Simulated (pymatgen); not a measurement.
# Solving a cubic structure from its powder pattern

A compound of cadmium and fluorine in the ratio 1 : 2, with a density of 6.39 g/cm³, gives this powder pattern with X-rays of 0.8266 Å. What is its structure?

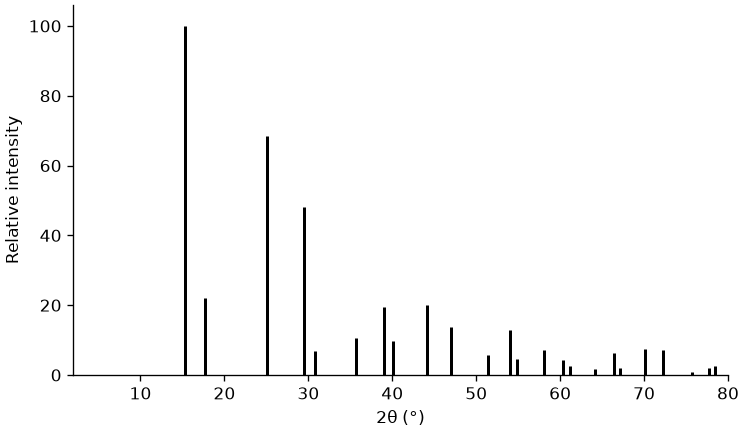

## Solution

1. With X-rays of 0.8266 Å the first seven lines stand at 2θ = 15.27°, 17.65°, 25.06°, 29.48°, 30.82°, 35.74° and 39.07°. Their sin² θ stand to each other as 3, 4, 8, 11, 12, 16 and 19, sums of three squares. Only lines with all indices odd or all even occur, so the lattice is face-centred cubic, with a = 5.388 Å.
2. A formula unit weighs 150.4 g/mol. With the density of 6.39 g/cm³ the cell holds ρa³N_A/M = 4.00 of them, so four.
3. The four cadmium atoms take the points of the face-centred lattice. Eight fluorine atoms fit where a cubic cell has eight equal places of high symmetry, at the quarters of its diagonals.

CdF₂ has the fluorite structure, space group Fm3̄m, a = 5.388 Å. Each fluorine atom has four cadmium neighbours at √3a/4 = 2.33 Å. (The pattern is a simulation.)

Run time: 1.9 s on 1 thread of Arm Neoverse N1, shared host (pymatgen, X-ray powder pattern, CdF2).
